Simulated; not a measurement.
# Band structure of PbI₂

Two layers of PbI₂, a = 4.441 Å in the plane. These bands were taken from a PBEsol calculation with spin–orbit coupling by the program (a plane-wave cutoff of 420 eV and 6 × 6 × 1 k-points). Zero is the top of the valence band.

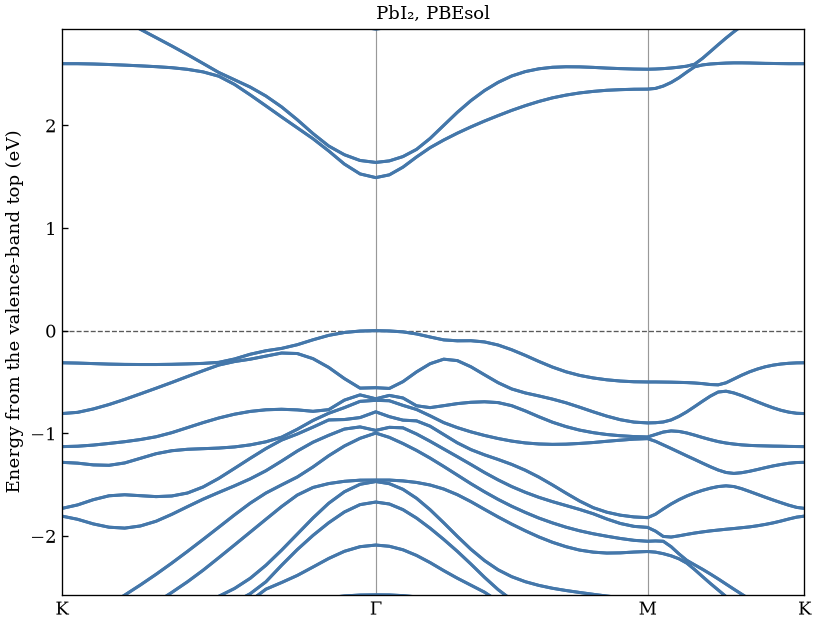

**Where on the path is the highest filled state?** At Γ.

**Where does the lowest empty state lie?** At Γ.

**Is the gap on this path direct, and how large is it?** Direct, 1.49 eV.

PBEsol as a rule gives too small a gap, so the measured one is probably larger.

Measured cost: 3 min on 4 threads of Intel Xeon 6975P-C (Granite Rapids), shared host (SCF and bands, PBEsol, spin-orbit, PbI2, 6 atoms, k-mesh 6×6×1, cutoff 420 eV).
